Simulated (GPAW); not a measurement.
# WS₂: electron bands

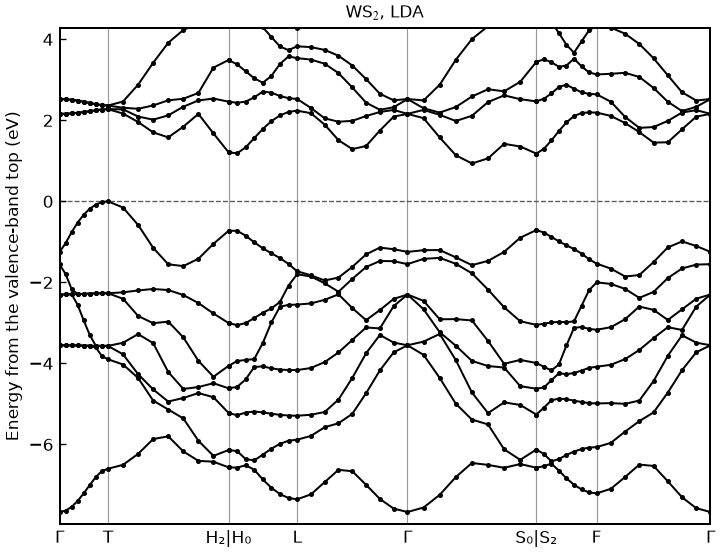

Tungstenite (WS₂), trigonal, space group R3m (No. 160), with a = 3.158 Å and c = 18.490 Å. The plot shows bands computed with LDA in GPAW (a plane-wave cutoff of 450 eV). Dots are the computed points. Zero is the top of the valence band.

Along this path the valence-band top lies at T and the conduction-band bottom between Γ and S₀ (about 50 % of the way from Γ). That makes an indirect gap of 0.94 eV. Vertical transitions start at 1.89 eV, at S₀. The uppermost set of filled bands, seven in number, spans 7.7 eV on these lines. LDA as a rule gives too small a gap, so the measured one is probably larger. Spin–orbit coupling is left out; with W in the crystal it would split and shift some of these bands, gaps included.

| point | highest filled (eV) | lowest empty (eV) | difference (eV) |
| --- | --- | --- | --- |
| Γ | −1.25 | 2.16 | 3.41 |
| T | 0.00 | 2.28 | 2.28 |
| H₂ | −0.73 | 1.21 | 1.94 |
| H₀ | −0.73 | 1.21 | 1.94 |
| L | −1.73 | 2.24 | 3.96 |
| S₀ | −0.71 | 1.18 | 1.89 |
| S₂ | −0.71 | 1.18 | 1.89 |
| F | −1.54 | 2.19 | 3.73 |

Wall times in the study that this comes from, which may hold more runs than are used here (GPAW, LDA, WS2, 3 atoms, cutoff 450 eV), all on 4 MPI ranks of Arm Neoverse V2, shared host:

| run | k-mesh | wall time |
| --- | --- | --- |
| SCF | 8×8×8 | 15 s |
| bands | – | 11 s |

Each time is that of one step. Some steps read the files of earlier runs, which need not all be listed here.
